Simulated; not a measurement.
# AlH₄OP: one molecule under many settings

Aim: run AlH₄OP under a spread of inputs, and see what each costs and gives.

Computed with an electronic-structure code, Gaussian basis. Level: the settings change from run to run.

## Step 1: The geometry

The structure was relaxed beforehand with PBE0-D4 in a triple-zeta def2 set.

7 atoms, charge 0, spin multiplicity 1.

Atoms are counted from 1 here; the program's logs count them from 0.

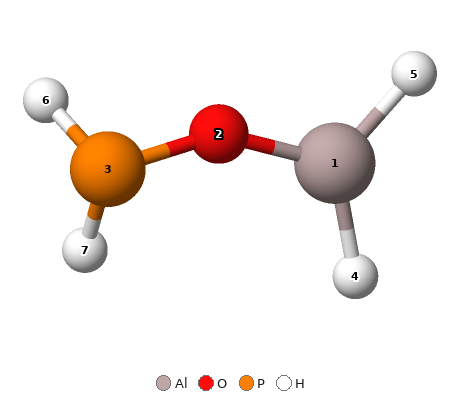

The structure; aluminium light grey, oxygen red, phosphorus orange, hydrogen white; atoms are numbered from 1 in the order of the file.

Coordinates:

```xyz
7
charge 0, multiplicity 1
Al   -1.2386    0.3595   -0.7432
O     0.2152    0.4917    0.1067
P     1.7011   -0.0634    0.4518
H    -1.5097   -0.9641   -1.5626
H    -2.2205    1.5881   -0.6477
H     1.6441   -0.0036    1.8770
H     1.4696   -1.4762    0.4723
```

## Step 2: BCCD(T)/def2-TZVP

Set apart from the defaults: charge -1, multiplicity 2, high accuracy.

The input, in.yaml:

```yaml
crystal:
  periodic: [false, false, false]
  atoms:
    - {symbol: Al, position_ang: [-1.238594, 0.359467, -0.743177]}
    - {symbol: O, position_ang: [0.215168, 0.491660, 0.106670]}
    - {symbol: P, position_ang: [1.701140, -0.063396, 0.451759]}
    - {symbol: H, position_ang: [-1.509737, -0.964118, -1.562630]}
    - {symbol: H, position_ang: [-2.220538, 1.588114, -0.647734]}
    - {symbol: H, position_ang: [1.644100, -0.003577, 1.877047]}
    - {symbol: H, position_ang: [1.469560, -1.476152, 0.472264]}
basis:
  gaussian: {orbitals: def2-TZVP}
total_charge: -1
magnetization: {spin_polarized: true, initial_magnetization: 1}
hamiltonian: {xc: {name: HF}}
correlation: {method: bccd_t}
accuracy: high
```

Started as:

```console
$ dft run in.yaml --threads 2 --pin off --events-out ev --progress --plain --max-ram 4352MiB
```

The program printed, cut to the lines that bear on the results:

```text
Functional definition: HF
  name "HF"
  cite "Fock, Z. Phys. 61, 126 (1930) doi:10.1007/BF01340294"
  parent pbe
[...]
2312 factors; integrals over basis functions are off by at most 3.7e-9 eV
[...]
mean field -17957.20834032 eV, -659.9152346738 hartree, gradient 5.6e-8 eV, S^2 0.767982; 3 other end points of the search recorded, 0 dependent functions left out
determinant -17957.20834032 eV, -659.9152346738 hartree, with singles and doubles -17971.13469628 eV, -660.4270188156 hartree
determinant -17955.71141243 eV, -659.8602235886 hartree, with singles and doubles -17969.98073728 eV, -660.3846116046 hartree
11 core orbitals not correlated: weight in the atoms' cores, before any rotation towards them, 1.000 or more for the frozen orbitals, at most 0.000 for the correlated occupied ones
reference -17957.20834032 eV, -659.9152346738 hartree; 10, 9 occupied and 108, 109 virtual orbitals, 2312 factors
second order -12.74208403 eV of doubles, -0.00000000 eV of singles
cycle   1  -13.78691594 eV  change   -8.8e-1 eV  update   2.7e-2
[...]
cycle  28  -13.81316406 eV  change  -1.9e-10 eV  update   2.1e-9
perturbative correction -0.53725493 eV, -0.0197437546 hartree
Total energy: -17971.55875931 eV, -660.4426028448 hartree
```

It took 2.4 min on 2 threads of Intel Xeon Platinum 8259CL at 2.50GHz, shared host; peak memory 3.9 GiB.

⟨S²⟩ 0.768.

## Step 3: rPW86-PBE/aug-pcseg-2

Set apart from the defaults: rVV10 dispersion.

in.yaml, as its differences from that of step 2:

```diff
@@ -11,7 +11,3 @@
 basis:
-  gaussian: {orbitals: def2-TZVP}
-total_charge: -1
-magnetization: {spin_polarized: true, initial_magnetization: 1}
-hamiltonian: {xc: {name: HF}}
-correlation: {method: bccd_t}
-accuracy: high
+  gaussian: {orbitals: aug-pcseg-2}
+hamiltonian: {xc: {name: rPW86-PBE}, dispersion: rvv10}
```

Launched as before.

The program printed, cut to the lines that bear on the results:

```text
Functional definition: rPW86-PBE+rVV10
  name "rPW86-PBE+rVV10"
  cite "Murray, Lee & Langreth, J. Chem. Theory Comput. 5, 2754 (2009) doi:10.1021/ct900365q"
  cite "Perdew, Burke & Ernzerhof, Phys. Rev. Lett. 77, 3865 (1996) doi:10.1103/PhysRevLett.77.3865"
  cite "Vydrov & Van Voorhis, J. Chem. Phys. 133, 244103 (2010) doi:10.1063/1.3521275"
  cite "Sabatini, Gorni & de Gironcoli, Phys. Rev. B 87, 041108(R) (2013) doi:10.1103/PhysRevB.87.041108"
  parent "pbe"
[...]
1076 factors; their error is unknown
[...]
mean field -18016.93343391 eV, -662.1100913800 hartree, gradient 1.7e-5 eV, S^2 0.000000; 0 other end points of the search recorded, 0 dependent functions left out
reference -18016.93359699 eV, -662.1100973732 hartree; 20, 20 occupied and 218, 218 virtual orbitals, 1076 factors
Total energy: -18016.93359699 eV, -662.1100973732 hartree
```

Run time: 12 s. Hardware: 2 threads of Intel Xeon Platinum 8259CL at 2.50GHz, shared host; peak memory 0.35 GiB.

## Step 4: SPW92/aug-cc-pVTZ

This run has multiplicity 3, a point charge of 1.00 e beside it.

in.yaml, as its differences from that of step 3:

```diff
@@ -11,3 +11,4 @@
 basis:
-  gaussian: {orbitals: aug-pcseg-2}
-hamiltonian: {xc: {name: rPW86-PBE}, dispersion: rvv10}
+  gaussian: {orbitals: aug-cc-pVTZ, point_charges: [{charge: 1.00, position_ang: [5.563, -0.689, 0.404]}]}
+magnetization: {spin_polarized: true, initial_magnetization: 2}
+hamiltonian: {xc: {name: SPW92}}
```

Same command.

The program printed, cut to the lines that bear on the results:

```text
Functional definition: SPW92
  name "SPW92"
  cite "Dirac, Proc. Camb. Phil. Soc. 26, 376 (1930) doi:10.1017/S0305004100016108"
  cite "Slater, Phys. Rev. 81, 385 (1951) doi:10.1103/PhysRev.81.385"
  cite "Perdew & Wang, Phys. Rev. B 45, 13244 (1992) doi:10.1103/PhysRevB.45.13244"
[...]
1158 factors; their error is unknown
[...]
a density is far from that of the atoms, so the factors are made again for it
1434 factors; integrals over basis functions are off by at most 1.3e-3 eV
[...]
mean field -17919.02819962 eV, -658.5121403824 hartree, gradient 4.0e-5 eV, S^2 2.001497; 0 other end points of the search recorded, 0 dependent functions left out
reference -17919.02829255 eV, -658.5121437976 hartree; 21, 19 occupied and 217, 219 virtual orbitals, 1434 factors
Total energy: -17919.02829255 eV, -658.5121437976 hartree
```

Wall time 18 s (2 threads of Intel Xeon Platinum 8259CL at 2.50GHz, shared host); peak memory 0.81 GiB.

⟨S²⟩ 2.001.

## Step 5: B97/6-31++G**

Set apart from the defaults: relativity set to none, high accuracy.

in.yaml, as its differences from that of step 4:

```diff
@@ -11,4 +11,5 @@
 basis:
-  gaussian: {orbitals: aug-cc-pVTZ, point_charges: [{charge: 1.00, position_ang: [5.563, -0.689, 0.404]}]}
-magnetization: {spin_polarized: true, initial_magnetization: 2}
-hamiltonian: {xc: {name: SPW92}}
+  gaussian: {orbitals: "6-31++G**"}
+hamiltonian: {xc: {name: B97}, pseudopotentials: {relativity: none}}
+accuracy: high
+output: {forces: true}
```

The command is unchanged.

The program printed, cut to the lines that bear on the results:

```text
Functional definition: B97
  name "B97"
  cite "Becke, J. Chem. Phys. 107, 8554 (1997) doi:10.1063/1.475007"
[...]
      + integral(e_c_pw_opposite_spin*poly(b97_u_opposite, cos0, cos1, cos2))
1774 factors; integrals over basis functions are off by at most 4.1e-9 eV
[...]
mean field -17995.02526259 eV, -661.3049809340 hartree, gradient 8.7e-8 eV, S^2 0.000000; 0 other end points of the search recorded, 0 dependent functions left out
[...]
reference -17995.02526595 eV, -661.3049810576 hartree; 20, 20 occupied and 69, 69 virtual orbitals, 1774 factors
Total energy: -17995.02526595 eV, -661.3049810576 hartree
Atom 0 at    -1.238594     0.359467    -0.743177 Å, force    -0.681296    -0.001309    -0.361315 eV/Å
Atom 1 at     0.215168     0.491660     0.106670 Å, force    -0.133713     0.308562     0.168237 eV/Å
Atom 2 at     1.701140    -0.063396     0.451759 Å, force     0.870005    -0.241554     0.184479 eV/Å
Atom 3 at    -1.509737    -0.964118    -1.562630 Å, force    -0.010441    -0.054808    -0.033764 eV/Å
Atom 4 at    -2.220538     1.588114    -0.647734 Å, force    -0.037435     0.036789     0.000410 eV/Å
Atom 5 at     1.644100    -0.003577     1.877047 Å, force    -0.000212     0.039711     0.072955 eV/Å
Atom 6 at     1.469560    -1.476152     0.472264 Å, force    -0.006908    -0.087391    -0.031002 eV/Å
Dipole moment:    -0.159581    -0.136637     0.019724 e Å
```

Run time: 18 s. Hardware: 2 threads of Intel Xeon Platinum 8259CL at 2.50GHz, shared host; peak memory 0.48 GiB.

Largest force 0.922 eV/Å, dipole 1.01 D.

## Step 6: wB97/cc-pVDZ

Options: multiplicity 3.

in.yaml, as its differences from that of step 5:

```diff
@@ -11,5 +11,5 @@
 basis:
-  gaussian: {orbitals: "6-31++G**"}
-hamiltonian: {xc: {name: B97}, pseudopotentials: {relativity: none}}
-accuracy: high
+  gaussian: {orbitals: cc-pVDZ}
+magnetization: {spin_polarized: true, initial_magnetization: 2}
+hamiltonian: {xc: {name: wB97}}
 output: {forces: true}
```

Same command.

The program printed, cut to the lines that bear on the results:

```text
Functional definition: wB97
  name "wB97"
  cite "Chai & Head-Gordon, J. Chem. Phys. 128, 084106 (2008) doi:10.1063/1.2834918"
  cite "Becke, J. Chem. Phys. 107, 8554 (1997) doi:10.1063/1.475007"
[...]
  # The coefficients of nought are those of the uniform gas.
[...]
      + integral(e_c_pw_opposite_spin*poly(b97_u_opposite, 1, cos1, cos2, cos3, cos4))
882 factors; their error is unknown
289 factors; integrals over basis functions are off by at most 2.4e-5 eV
[...]
mean field -17992.55691997 eV, -661.2142710158 hartree, gradient 1.0e-5 eV, S^2 2.005557; 4 other end points of the search recorded, 0 dependent functions left out
[...]
reference -17992.55691060 eV, -661.2142706713 hartree; 21, 19 occupied and 49, 51 virtual orbitals, 882 factors
Total energy: -17992.55691060 eV, -661.2142706713 hartree
Atom 0 at    -1.238594     0.359467    -0.743177 Å, force    -1.609204    -0.221689    -0.969041 eV/Å
Atom 1 at     0.215168     0.491660     0.106670 Å, force    -0.976367     1.370428     0.720814 eV/Å
Atom 2 at     1.701140    -0.063396     0.451759 Å, force     2.607141    -2.420011     1.530322 eV/Å
Atom 3 at    -1.509737    -0.964118    -1.562630 Å, force    -0.103481    -0.030922    -0.096582 eV/Å
Atom 4 at    -2.220538     1.588114    -0.647734 Å, force    -0.112900     0.044440    -0.076258 eV/Å
Atom 5 at     1.644100    -0.003577     1.877047 Å, force     0.043786     1.286666     0.081634 eV/Å
Atom 6 at     1.469560    -1.476152     0.472264 Å, force     0.151025    -0.028913    -1.190888 eV/Å
Dipole moment:     0.045083    -0.093325     0.010847 e Å
```

It took 11 s on 2 threads of Intel Xeon Platinum 8259CL at 2.50GHz, shared host; peak memory 0.27 GiB.

Largest force 3.872 eV/Å, dipole 0.50 D, ⟨S²⟩ 2.006.

## Step 7: HSE06/6-31G

Options: charge +1, multiplicity 2, D3(BJ) dispersion, the search for lower states set to light.

in.yaml, as its differences from that of step 6:

```diff
@@ -11,5 +11,6 @@
 basis:
-  gaussian: {orbitals: cc-pVDZ}
-magnetization: {spin_polarized: true, initial_magnetization: 2}
-hamiltonian: {xc: {name: wB97}}
-output: {forces: true}
+  gaussian: {orbitals: 6-31G}
+total_charge: 1
+magnetization: {spin_polarized: true, initial_magnetization: 1}
+hamiltonian: {xc: {name: HSE06}, dispersion: d3bj}
+scf: {lower_state_search: light}
```

Same command.

The program printed, cut to the lines that bear on the results:

```text
Functional definition: HSE06
  name "HSE06"
  cite "Heyd, Scuseria & Ernzerhof, J. Chem. Phys. 118, 8207 (2003) doi:10.1063/1.1564060"
  cite "Krukau, Vydrov, Izmaylov & Scuseria, J. Chem. Phys. 125, 224106 (2006) doi:10.1063/1.2404663"
  cite "Heyd & Scuseria, J. Chem. Phys. 120, 7274 (2004) doi:10.1063/1.1668634"
  cite "Ernzerhof & Perdew, J. Chem. Phys. 109, 3313 (1998) doi:10.1063/1.476928"
  cite "Perdew, Burke & Ernzerhof, Phys. Rev. Lett. 77, 3865 (1996) doi:10.1103/PhysRevLett.77.3865"
  parent pbe
[...]
  # The whole range is PBE's own exchange, as in plane waves. The composition of these papers is wPBEh.
[...]
482 factors; integrals over basis functions are off by at most 2.3e-4 eV
88 factors; integrals over basis functions are off by at most 6.0e-7 eV
[...]
mean field -17976.30333421 eV, -660.6169627563 hartree, gradient 1.6e-5 eV, S^2 0.752608; 3 other end points of the search recorded, 0 dependent functions left out
reference -17976.30337675 eV, -660.6169643196 hartree; 20, 19 occupied and 23, 24 virtual orbitals, 482 factors
Total energy: -17976.38917842 eV, -660.6201174728 hartree
```

It took 3.5 s on 2 threads of Intel Xeon Platinum 8259CL at 2.50GHz, shared host.

⟨S²⟩ 0.753.

## Step 8: r2SCAN50/cc-pVTZ

Set apart from the defaults: D3(BJ) dispersion, high accuracy.

in.yaml, as its differences from that of step 7:

```diff
@@ -11,6 +11,4 @@
 basis:
-  gaussian: {orbitals: 6-31G}
-total_charge: 1
-magnetization: {spin_polarized: true, initial_magnetization: 1}
-hamiltonian: {xc: {name: HSE06}, dispersion: d3bj}
-scf: {lower_state_search: light}
+  gaussian: {orbitals: cc-pVTZ}
+hamiltonian: {xc: {name: r2SCAN50}, dispersion: d3bj}
+accuracy: high
```

Launched as before.

The program printed, cut to the lines that bear on the results:

```text
Warning: the engine holds no damping parameters fitted to this dispersion correction and functional, so the run takes those fitted to r2scan50 beside the three-body term, which d3bj leaves out (hamiltonian.dispersion, under Limitations)
Functional definition: r2SCAN50
  name "r2SCAN50"
  cite "Bursch, Neugebauer, Ehlert & Grimme, J. Chem. Phys. 156, 134105 (2022) doi:10.1063/5.0086040"
  cite "Furness, Kaplan, Ning, Perdew & Sun, J. Phys. Chem. Lett. 11, 8208 (2020) doi:10.1021/acs.jpclett.0c02405"
  cite "Furness, Kaplan, Ning, Perdew & Sun, J. Phys. Chem. Lett. 11, 9248 (2020) doi:10.1021/acs.jpclett.0c03077"
  parent r2scan
[...]
2667 factors; integrals over basis functions are off by at most 3.5e-9 eV
[...]
mean field -17996.73067502 eV, -661.3676536848 hartree, gradient 3.0e-8 eV, S^2 0.000000; 0 other end points of the search recorded, 0 dependent functions left out
reference -17996.73067559 eV, -661.3676537057 hartree; 20, 20 occupied and 134, 134 virtual orbitals, 2667 factors
Total energy: -17996.77421523 eV, -661.3692537579 hartree
```

Wall time 13 s (2 threads of Intel Xeon Platinum 8259CL at 2.50GHz, shared host); peak memory 0.69 GiB.

## Step 9: BHLYP/ANO-RCC-VTZP

This run has a grid of angular degree 11, finite nuclei, D3(BJ) dispersion.

in.yaml, as its differences from that of step 8:

```diff
@@ -11,4 +11,4 @@
 basis:
-  gaussian: {orbitals: cc-pVTZ}
-hamiltonian: {xc: {name: r2SCAN50}, dispersion: d3bj}
-accuracy: high
+  gaussian: {orbitals: ANO-RCC-VTZP, final_grid: {core_spheres: 5, valence_spheres: 4, degree: 11}, nuclear_model: gaussian}
+hamiltonian: {xc: {name: BHLYP}, dispersion: d3bj}
+output: {forces: true}
```

Launched as before.

The program printed, cut to the lines that bear on the results:

```text
Functional definition: BHLYP
  name "BHLYP"
  cite "Becke, J. Chem. Phys. 98, 1372 (1993) doi:10.1063/1.464304"
  cite "Becke, Phys. Rev. A 38, 3098 (1988) doi:10.1103/PhysRevA.38.3098"
  cite "Lee, Yang & Parr, Phys. Rev. B 37, 785 (1988) doi:10.1103/PhysRevB.37.785"
[...]
1291 factors; their error is unknown
[...]
mean field -18035.48940215 eV, -662.7920106353 hartree, gradient 2.7e-5 eV, S^2 0.000000; 0 other end points of the search recorded, 0 dependent functions left out
[...]
reference -18035.48966726 eV, -662.7920203779 hartree; 20, 20 occupied and 134, 134 virtual orbitals, 1291 factors
Total energy: -18035.67097083 eV, -662.7986831610 hartree
Relativity: scalar
Atom 0 at    -1.238594     0.359467    -0.743177 Å, force     0.019095     0.031603     0.015101 eV/Å
Atom 1 at     0.215168     0.491660     0.106670 Å, force     0.077702    -0.188761    -0.055281 eV/Å
Atom 2 at     1.701140    -0.063396     0.451759 Å, force    -0.319181    -0.196557     0.318750 eV/Å
Atom 3 at    -1.509737    -0.964118    -1.562630 Å, force     0.027043     0.199535     0.124323 eV/Å
Atom 4 at    -2.220538     1.588114    -0.647734 Å, force     0.135062    -0.187150    -0.030245 eV/Å
Atom 5 at     1.644100    -0.003577     1.877047 Å, force     0.028361     0.026979    -0.315181 eV/Å
Atom 6 at     1.469560    -1.476152     0.472264 Å, force     0.031918     0.314351    -0.057467 eV/Å
Dipole moment:    -0.170722    -0.101892    -0.004511 e Å
```

Wall time 6 s (2 threads of Intel Xeon Platinum 8259CL at 2.50GHz, shared host); peak memory 0.41 GiB.

Largest force 0.492 eV/Å, dipole 0.96 D.

## Step 10: wB97X/aug-cc-pVTZ

Options: coordinates scaled by 0.96, a grid of angular degree 23, relativity set to scalar.

The input, in.yaml:

```yaml
crystal:
  periodic: [false, false, false]
  atoms:
    - {symbol: Al, position_ang: [-1.189050, 0.345088, -0.713450]}
    - {symbol: O, position_ang: [0.206561, 0.471994, 0.102403]}
    - {symbol: P, position_ang: [1.633095, -0.060860, 0.433689]}
    - {symbol: H, position_ang: [-1.449347, -0.925553, -1.500125]}
    - {symbol: H, position_ang: [-2.131716, 1.524589, -0.621825]}
    - {symbol: H, position_ang: [1.578336, -0.003434, 1.801966]}
    - {symbol: H, position_ang: [1.410777, -1.417105, 0.453374]}
basis:
  gaussian: {orbitals: aug-cc-pVTZ, final_grid: {core_spheres: 8, valence_spheres: 7, degree: 23}}
hamiltonian: {xc: {name: wB97X}, pseudopotentials: {relativity: scalar}}
output: {forces: true}
```

Same command.

The program printed, cut to the lines that bear on the results:

```text
Functional definition: wB97X
  name "wB97X"
  cite "Chai & Head-Gordon, J. Chem. Phys. 128, 084106 (2008) doi:10.1063/1.2834918"
  cite "Becke, J. Chem. Phys. 107, 8554 (1997) doi:10.1063/1.475007"
[...]
  # The coefficients of nought are those of the uniform gas.
[...]
      + exact_x_lr(omega)
[...]
      + integral(e_c_pw_opposite_spin*poly(b97_u_opposite, 1, cos1, cos2, cos3, cos4))
1161 factors; their error is unknown
420 factors; integrals over basis functions are off by at most 3.2e-5 eV
[...]
mean field -18031.12683135 eV, -662.6316891156 hartree, gradient 3.8e-5 eV, S^2 0.000000; 0 other end points of the search recorded, 0 dependent functions left out
[...]
reference -18031.12677059 eV, -662.6316868824 hartree; 20, 20 occupied and 218, 218 virtual orbitals, 1161 factors
Total energy: -18031.12677059 eV, -662.6316868824 hartree
Relativity: scalar
Atom 0 at    -1.189050     0.345088    -0.713450 Å, force    -1.483941    -0.013634    -0.809723 eV/Å
Atom 1 at     0.206561     0.471994     0.102403 Å, force    -0.509949     1.109422     0.438175 eV/Å
Atom 2 at     1.633095    -0.060860     0.433689 Å, force     2.825964     0.135255    -0.379519 eV/Å
Atom 3 at    -1.449347    -0.925553    -1.500125 Å, force    -0.162694    -0.803156    -0.489948 eV/Å
Atom 4 at    -2.131716     1.524589    -0.621825 Å, force    -0.628926     0.729548     0.036491 eV/Å
Atom 5 at     1.578336    -0.003434     1.801966 Å, force     0.092478     0.076280     1.244023 eV/Å
Atom 6 at     1.410777    -1.417105     0.453374 Å, force    -0.132933    -1.233715    -0.039499 eV/Å
Dipole moment:    -0.206605    -0.097835     0.024417 e Å
```

Wall time 7.5 s (2 threads of Intel Xeon Platinum 8259CL at 2.50GHz, shared host); peak memory 0.77 GiB.

Largest force 2.855 eV/Å, dipole 1.10 D.

## Step 11: All runs side by side

```
                level  charge  multiplicity               geometry  functions  energy (eV)     time
    BCCD(T)/def2-TZVP      -1             2                relaxed        129   -17971.559  2.4 min
rPW86-PBE/aug-pcseg-2       0             1                relaxed        238   -18016.934     12 s
    SPW92/aug-cc-pVTZ       0             3  relaxed, point charge        238   -17919.028     18 s
        B97/6-31++G**       0             1                relaxed         89   -17995.025     18 s
         wB97/cc-pVDZ       0             3                relaxed         70   -17992.557     11 s
          HSE06/6-31G       1             2                relaxed         43   -17976.389    3.5 s
     r2SCAN50/cc-pVTZ       0             1                relaxed        154   -17996.774     13 s
   BHLYP/ANO-RCC-VTZP       0             1                relaxed        154   -18035.671      6 s
    wB97X/aug-cc-pVTZ       0             1                 scaled        238   -18031.127    7.5 s
```

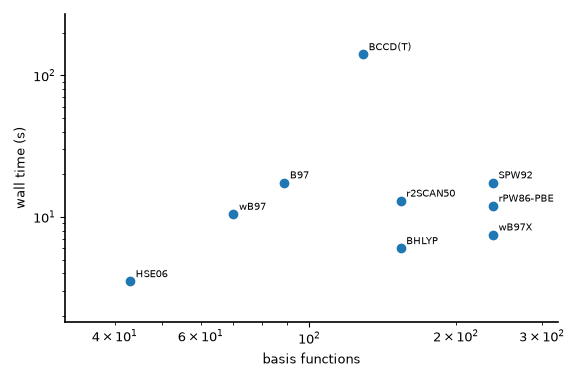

Wall time against the number of basis functions (shared host).

## Step 12: Summary of results

| quantity | value |
| --- | --- |
| runs | 9 |
| quickest | HSE06/6-31G, 3.5 s |
| slowest | BCCD(T)/def2-TZVP, 2.4 min |
| spread of total energies, same state and geometry | 40.6 eV |
| dipole, same state and geometry | 0.96 to 1.01 D |

**Reading.** Run time spans a factor of 40, from HSE06/6-31G to BCCD(T)/def2-TZVP. The jobs differ in tasks and options as well as level. Total energies at one charge and spin differ by 41 eV between levels, so only differences within one level mean anything. Some of these runs are scalar-relativistic and others not, which shifts the totals of all-electron atoms past neon by eV; core potentials, where a basis has them, take the core out of the total altogether. At the PBE0-D4/def2-TZVP geometry and in the same state, runs without warnings or point charges leave forces up to 0.92 eV/Å (B97/6-31++G**), against 2.9 eV/Å where the atoms were moved.
